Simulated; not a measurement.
# AlGaN (doublet): wB97M-V, B2PLYP, RPA-PBE over vertical spin and charge gaps and displaced geometries, cc-pVDZ

How well do these functionals follow the top wave-function level for AlGaN (doublet) over vertical spin and charge gaps and displaced geometries?

Method: cc-pVDZ, all electrons in the functionals, frozen cores in the correlation of double hybrids and RPA; program: unnamed code, Gaussian basis.

The runs, in order: wB97M-V, B2PLYP, RPA-PBE, at charge 0, doublet; charge 0, quartet; charge 1, singlet; charge 1, triplet; displaced geometry v1; displaced geometry v2.

29 further runs of the same task are left out: 9 for a known fault of the program, 10 that didn't finish, 10 set aside as unsound or not needed.

## Step 1: The geometry

The geometry is a PBE0/def2-TZVP stationary point (not a proven minimum). No spin-orbit coupling is included. The filled d shell of Ga may be among the frozen orbitals whatever the setting's name suggests; the logs give the count.

3 atoms, charge 0, spin multiplicity 2.

Atoms are counted from 1 here; the program's logs count them from 0.

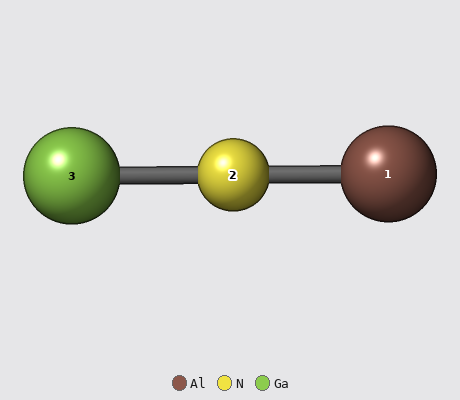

The geometry (aluminium brown, nitrogen yellow, gallium green); atoms are numbered from 1 in the order of the file.

No dispersion term is added; wB97M-V holds VV10 nonlocal correlation.

The geometry shown and the zero of energy belong to the point charge 0, doublet. The yardstick, UCCSD(T), and other wave-function levels (R restricted, U unrestricted, valence and pair active spaces) come from earlier runs.

## Step 2: wB97M-V, charge 0, doublet

in.yaml reads:

```yaml
crystal:
  periodic: [false, false, false]
  atoms:
    - {symbol: Al, position_ang: [0.000000, 0.000000, -1.732100]}
    - {symbol: N, position_ang: [0.000000, 0.000000, -0.023700]}
    - {symbol: Ga, position_ang: [0.000000, 0.000000, 1.755800]}
basis:
  gaussian: {orbitals: cc-pVDZ}
magnetization: {spin_polarized: true, initial_magnetization: 1}
hamiltonian: {xc: {name: wB97M-V}}
output: {forces: true, orbitals: {seedname: orbitals}}
```

Launch:

```bash
dft run in.yaml --threads 1 --pin off --events-out ev --progress --plain --max-ram 2393MiB
```

Standard output (excerpt; [...] marks lines left out):

```text
Functional definition: wB97M-V
  name "wB97M-V"
  cite "Mardirossian & Head-Gordon, J. Chem. Phys. 144, 214110 (2016) doi:10.1063/1.4952647"
  cite "Becke, J. Chem. Phys. 107, 8554 (1997) doi:10.1063/1.475007"
  cite "Vydrov & Van Voorhis, J. Chem. Phys. 133, 244103 (2010) doi:10.1063/1.3521275"
  # Of w^i u^j: cxij and so on, Table III.
[...]
  gx(w, u) = 1 - cx + cx01*u + cx10*w
  gss(w, u) = css00 + css04*u^4 + css10*w + css20*w^2 + css43*w^4*u^3
  gos(w, u) = cos00 + cos10*w + (cos20 + cos21*u)*w^2 + (cos60 + cos61*u)*w^6
[...]
      + integral(e_c_pw_mod_opposite_spin*gos(b97_w_opposite, b97_u_opposite)) + vv10(b, c)
642 factors; integrals over basis functions are off by at most 3.6e-4 eV
176 factors; integrals over basis functions are off by at most 2.2e-5 eV
[...]
mean field -60459.35149916 eV, -2221.8401867738 hartree, gradient 3.4e-5 eV, S^2 0.760465; 3 other end points of the search recorded, 0 dependent functions left out
[...]
reference -60459.35153441 eV, -2221.8401880690 hartree; 26, 25 occupied and 33, 34 virtual orbitals, 642 factors
Total energy: -60459.35153441 eV, -2221.8401880690 hartree
Atom 0 at     0.000000     0.000000    -1.732100 Å, force    -0.000000    -0.000000    -0.869146 eV/Å
Atom 1 at     0.000000     0.000000    -0.023700 Å, force     0.000000     0.000000     0.439445 eV/Å
Atom 2 at     0.000000     0.000000     1.755800 Å, force    -0.000000     0.000000     0.429701 eV/Å
Dipole moment:     0.000000    -0.000000    -0.161297 e Å
```

It took 21 s on 1 thread of Arm Neoverse V1, shared host; peak memory 0.27 GiB.

From the report: ⟨S²⟩ of the determinant 0.760 (pure doublet: 0.75).

## Step 3: wB97M-V, charge 0, quartet

in.yaml: that of step 2 with these lines changed.

```diff
@@ -8,3 +8,3 @@
   gaussian: {orbitals: cc-pVDZ}
-magnetization: {spin_polarized: true, initial_magnetization: 1}
+magnetization: {spin_polarized: true, initial_magnetization: 3}
 hamiltonian: {xc: {name: wB97M-V}}
```

Same command.

Standard output (excerpt; [...] marks lines left out):

```text
Functional definition: wB97M-V
  name "wB97M-V"
  cite "Mardirossian & Head-Gordon, J. Chem. Phys. 144, 214110 (2016) doi:10.1063/1.4952647"
  cite "Becke, J. Chem. Phys. 107, 8554 (1997) doi:10.1063/1.475007"
  cite "Vydrov & Van Voorhis, J. Chem. Phys. 133, 244103 (2010) doi:10.1063/1.3521275"
  # Of w^i u^j: cxij and so on, Table III.
[...]
  gx(w, u) = 1 - cx + cx01*u + cx10*w
  gss(w, u) = css00 + css04*u^4 + css10*w + css20*w^2 + css43*w^4*u^3
  gos(w, u) = cos00 + cos10*w + (cos20 + cos21*u)*w^2 + (cos60 + cos61*u)*w^6
[...]
      + integral(e_c_pw_mod_opposite_spin*gos(b97_w_opposite, b97_u_opposite)) + vv10(b, c)
642 factors; integrals over basis functions are off by at most 3.6e-4 eV
176 factors; integrals over basis functions are off by at most 2.2e-5 eV
[...]
mean field -60455.58470924 eV, -2221.7017597976 hartree, gradient 3.8e-5 eV, S^2 3.783152; 4 other end points of the search recorded, 0 dependent functions left out
[...]
reference -60455.58474122 eV, -2221.7017609727 hartree; 27, 24 occupied and 32, 35 virtual orbitals, 642 factors
Total energy: -60455.58474122 eV, -2221.7017609727 hartree
Atom 0 at     0.000000     0.000000    -1.732100 Å, force    -0.000000    -0.000000     0.245204 eV/Å
Atom 1 at     0.000000     0.000000    -0.023700 Å, force     0.000000     0.000000     0.530437 eV/Å
Atom 2 at     0.000000     0.000000     1.755800 Å, force    -0.000000     0.000000    -0.775641 eV/Å
Dipole moment:    -0.000000    -0.000000    -0.245289 e Å
```

It took 25 s on 1 thread of Arm Neoverse V1, shared host; peak memory 0.27 GiB.

From the report: ⟨S²⟩ of the determinant 3.783 (pure quartet: 3.75).

From charge 0, doublet: +363.4 kJ/mol.

## Step 4: wB97M-V, charge 1, singlet

in.yaml: that of step 3 with these lines changed.

```diff
@@ -8,3 +8,4 @@
   gaussian: {orbitals: cc-pVDZ}
-magnetization: {spin_polarized: true, initial_magnetization: 3}
+total_charge: 1
+magnetization: {spin_polarized: true, initial_magnetization: 0}
 hamiltonian: {xc: {name: wB97M-V}}
```

The command is unchanged.

Standard output (excerpt; [...] marks lines left out):

```text
Functional definition: wB97M-V
  name "wB97M-V"
  cite "Mardirossian & Head-Gordon, J. Chem. Phys. 144, 214110 (2016) doi:10.1063/1.4952647"
  cite "Becke, J. Chem. Phys. 107, 8554 (1997) doi:10.1063/1.475007"
  cite "Vydrov & Van Voorhis, J. Chem. Phys. 133, 244103 (2010) doi:10.1063/1.3521275"
  # Of w^i u^j: cxij and so on, Table III.
[...]
  gx(w, u) = 1 - cx + cx01*u + cx10*w
  gss(w, u) = css00 + css04*u^4 + css10*w + css20*w^2 + css43*w^4*u^3
  gos(w, u) = cos00 + cos10*w + (cos20 + cos21*u)*w^2 + (cos60 + cos61*u)*w^6
[...]
      + integral(e_c_pw_mod_opposite_spin*gos(b97_w_opposite, b97_u_opposite)) + vv10(b, c)
642 factors; integrals over basis functions are off by at most 3.6e-4 eV
176 factors; integrals over basis functions are off by at most 2.2e-5 eV
[...]
mean field -60451.41396400 eV, -2221.5484877368 hartree, gradient 8.1e-6 eV, S^2 0.747128; 5 other end points of the search recorded, 0 dependent functions left out
[...]
reference -60451.41400285 eV, -2221.5484891646 hartree; 25, 25 occupied and 34, 34 virtual orbitals, 642 factors
Total energy: -60451.41400285 eV, -2221.5484891646 hartree
Atom 0 at     0.000000     0.000000    -1.732100 Å, force    -0.000000    -0.000000     0.038480 eV/Å
Atom 1 at     0.000000     0.000000    -0.023700 Å, force     0.000000     0.000000     0.520620 eV/Å
Atom 2 at     0.000000     0.000000     1.755800 Å, force     0.000000     0.000000    -0.559100 eV/Å
Dipole moment:    -0.000000    -0.000000    -0.823613 e Å
```

Wall time 47 s (1 thread of Arm Neoverse V1, shared host); peak memory 0.29 GiB.

From the report: ⟨S²⟩ of the determinant 0.747 (pure singlet: 0.00). The determinant is far from a pure spin state, so its energy mixes those of several spin states (harmless only where they are near-degenerate, as at dissociation).

From charge 0, doublet: +765.9 kJ/mol.

## Step 5: wB97M-V, charge 1, triplet

in.yaml: that of step 4 with these lines changed.

```diff
@@ -9,3 +9,3 @@
 total_charge: 1
-magnetization: {spin_polarized: true, initial_magnetization: 0}
+magnetization: {spin_polarized: true, initial_magnetization: 2}
 hamiltonian: {xc: {name: wB97M-V}}
```

The command is unchanged.

Standard output (excerpt; [...] marks lines left out):

```text
Functional definition: wB97M-V
  name "wB97M-V"
  cite "Mardirossian & Head-Gordon, J. Chem. Phys. 144, 214110 (2016) doi:10.1063/1.4952647"
  cite "Becke, J. Chem. Phys. 107, 8554 (1997) doi:10.1063/1.475007"
  cite "Vydrov & Van Voorhis, J. Chem. Phys. 133, 244103 (2010) doi:10.1063/1.3521275"
  # Of w^i u^j: cxij and so on, Table III.
[...]
  gx(w, u) = 1 - cx + cx01*u + cx10*w
  gss(w, u) = css00 + css04*u^4 + css10*w + css20*w^2 + css43*w^4*u^3
  gos(w, u) = cos00 + cos10*w + (cos20 + cos21*u)*w^2 + (cos60 + cos61*u)*w^6
[...]
      + integral(e_c_pw_mod_opposite_spin*gos(b97_w_opposite, b97_u_opposite)) + vv10(b, c)
642 factors; integrals over basis functions are off by at most 3.6e-4 eV
176 factors; integrals over basis functions are off by at most 2.2e-5 eV
[...]
mean field -60450.99320310 eV, -2221.5330250592 hartree, gradient 6.3e-6 eV, S^2 2.003896; 1 other end points of the search recorded, 0 dependent functions left out
[...]
reference -60450.99324144 eV, -2221.5330264681 hartree; 26, 24 occupied and 33, 35 virtual orbitals, 642 factors
Total energy: -60450.99324144 eV, -2221.5330264681 hartree
Atom 0 at     0.000000     0.000000    -1.732100 Å, force    -0.000000    -0.000000     0.507952 eV/Å
Atom 1 at     0.000000     0.000000    -0.023700 Å, force     0.000000     0.000000     0.838789 eV/Å
Atom 2 at     0.000000     0.000000     1.755800 Å, force     0.000000     0.000000    -1.346741 eV/Å
Dipole moment:     0.000000    -0.000000    -0.748429 e Å
```

Wall time 22 s (1 thread of Arm Neoverse V1, shared host); peak memory 0.28 GiB.

From the report: ⟨S²⟩ of the determinant 2.004 (pure triplet: 2.00).

From charge 0, doublet: +806.5 kJ/mol.

## Step 6: wB97M-V, displaced geometry v1

in.yaml reads:

```yaml
crystal:
  periodic: [false, false, false]
  atoms:
    - {symbol: Al, position_ang: [-0.015433, -0.009008, -1.710460]}
    - {symbol: N, position_ang: [-0.016266, -0.025151, -0.013213]}
    - {symbol: Ga, position_ang: [0.031698, 0.034159, 1.723673]}
basis:
  gaussian: {orbitals: cc-pVDZ}
magnetization: {spin_polarized: true, initial_magnetization: 1}
hamiltonian: {xc: {name: wB97M-V}}
output: {orbitals: {seedname: orbitals}}
```

Same command.

Standard output (excerpt; [...] marks lines left out):

```text
Functional definition: wB97M-V
  name "wB97M-V"
  cite "Mardirossian & Head-Gordon, J. Chem. Phys. 144, 214110 (2016) doi:10.1063/1.4952647"
  cite "Becke, J. Chem. Phys. 107, 8554 (1997) doi:10.1063/1.475007"
  cite "Vydrov & Van Voorhis, J. Chem. Phys. 133, 244103 (2010) doi:10.1063/1.3521275"
  # Of w^i u^j: cxij and so on, Table III.
[...]
  gx(w, u) = 1 - cx + cx01*u + cx10*w
  gss(w, u) = css00 + css04*u^4 + css10*w + css20*w^2 + css43*w^4*u^3
  gos(w, u) = cos00 + cos10*w + (cos20 + cos21*u)*w^2 + (cos60 + cos61*u)*w^6
[...]
      + integral(e_c_pw_mod_opposite_spin*gos(b97_w_opposite, b97_u_opposite)) + vv10(b, c)
644 factors; integrals over basis functions are off by at most 3.5e-4 eV
176 factors; integrals over basis functions are off by at most 1.8e-5 eV
[...]
mean field -60459.30187251 eV, -2221.8383630280 hartree, gradient 3.9e-5 eV, S^2 0.760304; 4 other end points of the search recorded, 0 dependent functions left out
reference -60459.30190764 eV, -2221.8383643190 hartree; 26, 25 occupied and 33, 34 virtual orbitals, 644 factors
Total energy: -60459.30190764 eV, -2221.8383643190 hartree
```

It took 21 s on 1 thread of Arm Neoverse V1, shared host; peak memory 0.27 GiB.

From the report: ⟨S²⟩ of the determinant 0.760 (pure doublet: 0.75).

From charge 0, doublet: +4.8 kJ/mol.

## Step 7: wB97M-V, displaced geometry v2

in.yaml reads:

```yaml
crystal:
  periodic: [false, false, false]
  atoms:
    - {symbol: Al, position_ang: [0.084376, 0.005225, -1.737102]}
    - {symbol: N, position_ang: [-0.080498, 0.013599, -0.017109]}
    - {symbol: Ga, position_ang: [-0.003878, -0.018825, 1.754211]}
basis:
  gaussian: {orbitals: cc-pVDZ}
magnetization: {spin_polarized: true, initial_magnetization: 1}
hamiltonian: {xc: {name: wB97M-V}}
output: {orbitals: {seedname: orbitals}}
```

Same command.

Standard output (excerpt; [...] marks lines left out):

```text
Functional definition: wB97M-V
  name "wB97M-V"
  cite "Mardirossian & Head-Gordon, J. Chem. Phys. 144, 214110 (2016) doi:10.1063/1.4952647"
  cite "Becke, J. Chem. Phys. 107, 8554 (1997) doi:10.1063/1.475007"
  cite "Vydrov & Van Voorhis, J. Chem. Phys. 133, 244103 (2010) doi:10.1063/1.3521275"
  # Of w^i u^j: cxij and so on, Table III.
[...]
  gx(w, u) = 1 - cx + cx01*u + cx10*w
  gss(w, u) = css00 + css04*u^4 + css10*w + css20*w^2 + css43*w^4*u^3
  gos(w, u) = cos00 + cos10*w + (cos20 + cos21*u)*w^2 + (cos60 + cos61*u)*w^6
[...]
      + integral(e_c_pw_mod_opposite_spin*gos(b97_w_opposite, b97_u_opposite)) + vv10(b, c)
642 factors; integrals over basis functions are off by at most 3.4e-4 eV
176 factors; integrals over basis functions are off by at most 2.0e-5 eV
[...]
mean field -60459.36054457 eV, -2221.8405191866 hartree, gradient 1.3e-5 eV, S^2 0.760952; 5 other end points of the search recorded, 0 dependent functions left out
reference -60459.36057979 eV, -2221.8405204809 hartree; 26, 25 occupied and 33, 34 virtual orbitals, 642 factors
Total energy: -60459.36057979 eV, -2221.8405204809 hartree
```

Wall time 25 s (1 thread of Arm Neoverse V1, shared host); peak memory 0.27 GiB.

From the report: ⟨S²⟩ of the determinant 0.761 (pure doublet: 0.75).

From charge 0, doublet: -0.9 kJ/mol.

## Step 8: B2PLYP, charge 0, doublet

in.yaml reads:

```yaml
crystal:
  periodic: [false, false, false]
  atoms:
    - {symbol: Al, position_ang: [0.000000, 0.000000, -1.732100]}
    - {symbol: N, position_ang: [0.000000, 0.000000, -0.023700]}
    - {symbol: Ga, position_ang: [0.000000, 0.000000, 1.755800]}
basis:
  gaussian: {orbitals: cc-pVDZ}
magnetization: {spin_polarized: true, initial_magnetization: 1}
hamiltonian: {xc: {name: B2PLYP}}
correlation: {electrons: outside_noble_gas}
```

Same command.

Standard output (excerpt; [...] marks lines left out):

```text
Functional definition: B2PLYP
  name "B2PLYP"
  cite "Grimme, J. Chem. Phys. 124, 034108 (2006) doi:10.1063/1.2148954"
  cite "Becke, Phys. Rev. A 38, 3098 (1988) doi:10.1103/PhysRevA.38.3098"
  cite "Lee, Yang & Parr, Phys. Rev. B 37, 785 (1988) doi:10.1103/PhysRevB.37.785"
[...]
642 factors; integrals over basis functions are off by at most 3.6e-4 eV
[...]
mean field -60444.59899867 eV, -2221.2980423804 hartree, gradient 3.9e-6 eV, S^2 0.769086; 6 other end points of the search recorded, 0 dependent functions left out
20 core orbitals not correlated: weight in the atoms' cores, before any rotation towards them, 0.932 or more for the frozen orbitals, at most 0.062 for the correlated occupied ones
reference -60444.59911579 eV, -2221.2980466846 hartree; 6, 5 occupied and 33, 34 virtual orbitals, 642 factors
second order -9.67824569 eV of doubles, -0.00000000 eV of singles
Total energy: -60447.21224213 eV, -2221.3940773062 hartree
```

Run time: 12 s. Hardware: 1 thread of Arm Neoverse V1, shared host.

From the report: ⟨S²⟩ of the determinant 0.769 (pure doublet: 0.75).

## Step 9: B2PLYP, charge 0, quartet

in.yaml: that of step 8 with these lines changed.

```diff
@@ -8,3 +8,3 @@
   gaussian: {orbitals: cc-pVDZ}
-magnetization: {spin_polarized: true, initial_magnetization: 1}
+magnetization: {spin_polarized: true, initial_magnetization: 3}
 hamiltonian: {xc: {name: B2PLYP}}
```

Launched as before.

Standard output (excerpt; [...] marks lines left out):

```text
Functional definition: B2PLYP
  name "B2PLYP"
  cite "Grimme, J. Chem. Phys. 124, 034108 (2006) doi:10.1063/1.2148954"
  cite "Becke, Phys. Rev. A 38, 3098 (1988) doi:10.1103/PhysRevA.38.3098"
  cite "Lee, Yang & Parr, Phys. Rev. B 37, 785 (1988) doi:10.1103/PhysRevB.37.785"
[...]
642 factors; integrals over basis functions are off by at most 3.6e-4 eV
[...]
mean field -60441.68147070 eV, -2221.1908252049 hartree, gradient 1.9e-6 eV, S^2 3.757423; 10 other end points of the search recorded, 0 dependent functions left out
20 core orbitals not correlated: weight in the atoms' cores, before any rotation towards them, 0.787 or more for the frozen orbitals, at most 0.206 for the correlated occupied ones
reference -60441.68159272 eV, -2221.1908296894 hartree; 7, 4 occupied and 32, 35 virtual orbitals, 642 factors
second order -6.80151450 eV of doubles, -0.00000000 eV of singles
Total energy: -60443.51800164 eV, -2221.2583164722 hartree
```

It took 16 s on 1 thread of Arm Neoverse V1, shared host.

From the report: ⟨S²⟩ of the determinant 3.757 (pure quartet: 3.75).

From charge 0, doublet: +356.4 kJ/mol.

## Step 10: B2PLYP, charge 1, singlet

in.yaml: that of step 9 with these lines changed.

```diff
@@ -8,3 +8,4 @@
   gaussian: {orbitals: cc-pVDZ}
-magnetization: {spin_polarized: true, initial_magnetization: 3}
+total_charge: 1
+magnetization: {spin_polarized: true, initial_magnetization: 0}
 hamiltonian: {xc: {name: B2PLYP}}
```

The command is unchanged.

Standard output (excerpt; [...] marks lines left out):

```text
Functional definition: B2PLYP
  name "B2PLYP"
  cite "Grimme, J. Chem. Phys. 124, 034108 (2006) doi:10.1063/1.2148954"
  cite "Becke, Phys. Rev. A 38, 3098 (1988) doi:10.1103/PhysRevA.38.3098"
  cite "Lee, Yang & Parr, Phys. Rev. B 37, 785 (1988) doi:10.1103/PhysRevB.37.785"
[...]
642 factors; integrals over basis functions are off by at most 3.6e-4 eV
[...]
mean field -60436.99761135 eV, -2221.0186965489 hartree, gradient 2.0e-6 eV, S^2 0.830020; 6 other end points of the search recorded, 0 dependent functions left out
20 core orbitals not correlated: weight in the atoms' cores, before any rotation towards them, 0.959 or more for the frozen orbitals, at most 0.037 for the correlated occupied ones
reference -60436.99773827 eV, -2221.0187012132 hartree; 5, 5 occupied and 34, 34 virtual orbitals, 642 factors
second order -8.63302826 eV of doubles, -0.00000000 eV of singles
Total energy: -60439.32865590 eV, -2221.1043608561 hartree
```

It took 15 s on 1 thread of Arm Neoverse V1, shared host.

From the report: ⟨S²⟩ of the determinant 0.830 (pure singlet: 0.00). The determinant is far from a pure spin state, so its energy mixes those of several spin states (harmless only where they are near-degenerate, as at dissociation).

From charge 0, doublet: +760.7 kJ/mol.

## Step 11: B2PLYP, charge 1, triplet

in.yaml: that of step 10 with these lines changed.

```diff
@@ -9,3 +9,3 @@
 total_charge: 1
-magnetization: {spin_polarized: true, initial_magnetization: 0}
+magnetization: {spin_polarized: true, initial_magnetization: 2}
 hamiltonian: {xc: {name: B2PLYP}}
```

Same command.

Standard output (excerpt; [...] marks lines left out):

```text
Functional definition: B2PLYP
  name "B2PLYP"
  cite "Grimme, J. Chem. Phys. 124, 034108 (2006) doi:10.1063/1.2148954"
  cite "Becke, Phys. Rev. A 38, 3098 (1988) doi:10.1103/PhysRevA.38.3098"
  cite "Lee, Yang & Parr, Phys. Rev. B 37, 785 (1988) doi:10.1103/PhysRevB.37.785"
[...]
642 factors; integrals over basis functions are off by at most 3.6e-4 eV
[...]
mean field -60436.72638767 eV, -2221.0087292623 hartree, gradient 1.5e-6 eV, S^2 2.017125; 6 other end points of the search recorded, 0 dependent functions left out
20 core orbitals not correlated: weight in the atoms' cores, before any rotation towards them, 0.754 or more for the frozen orbitals, at most 0.238 for the correlated occupied ones
reference -60436.72651746 eV, -2221.0087340320 hartree; 6, 4 occupied and 33, 35 virtual orbitals, 642 factors
second order -6.88997285 eV of doubles, -0.00000000 eV of singles
Total energy: -60438.58681013 eV, -2221.0770985267 hartree
```

Run time: 18 s. Hardware: 1 thread of Arm Neoverse V1, shared host.

From the report: ⟨S²⟩ of the determinant 2.017 (pure triplet: 2.00).

From charge 0, doublet: +832.2 kJ/mol.

## Step 12: B2PLYP, displaced geometry v1

in.yaml reads:

```yaml
crystal:
  periodic: [false, false, false]
  atoms:
    - {symbol: Al, position_ang: [-0.015433, -0.009008, -1.710460]}
    - {symbol: N, position_ang: [-0.016266, -0.025151, -0.013213]}
    - {symbol: Ga, position_ang: [0.031698, 0.034159, 1.723673]}
basis:
  gaussian: {orbitals: cc-pVDZ}
magnetization: {spin_polarized: true, initial_magnetization: 1}
hamiltonian: {xc: {name: B2PLYP}}
correlation: {electrons: outside_noble_gas}
```

Launched as before.

Standard output (excerpt; [...] marks lines left out):

```text
Functional definition: B2PLYP
  name "B2PLYP"
  cite "Grimme, J. Chem. Phys. 124, 034108 (2006) doi:10.1063/1.2148954"
  cite "Becke, Phys. Rev. A 38, 3098 (1988) doi:10.1103/PhysRevA.38.3098"
  cite "Lee, Yang & Parr, Phys. Rev. B 37, 785 (1988) doi:10.1103/PhysRevB.37.785"
[...]
644 factors; integrals over basis functions are off by at most 3.5e-4 eV
[...]
mean field -60444.54817663 eV, -2221.2961747048 hartree, gradient 4.5e-6 eV, S^2 0.768329; 6 other end points of the search recorded, 0 dependent functions left out
20 core orbitals not correlated: weight in the atoms' cores, before any rotation towards them, 0.917 or more for the frozen orbitals, at most 0.076 for the correlated occupied ones
reference -60444.54829345 eV, -2221.2961789978 hartree; 6, 5 occupied and 33, 34 virtual orbitals, 644 factors
second order -9.60522722 eV of doubles, -0.00000000 eV of singles
Total energy: -60447.14170479 eV, -2221.3914851069 hartree
```

Run time: 12 s. Hardware: 1 thread of Arm Neoverse V1, shared host.

From the report: ⟨S²⟩ of the determinant 0.768 (pure doublet: 0.75).

From charge 0, doublet: +6.8 kJ/mol.

[end of part 1 of 2]
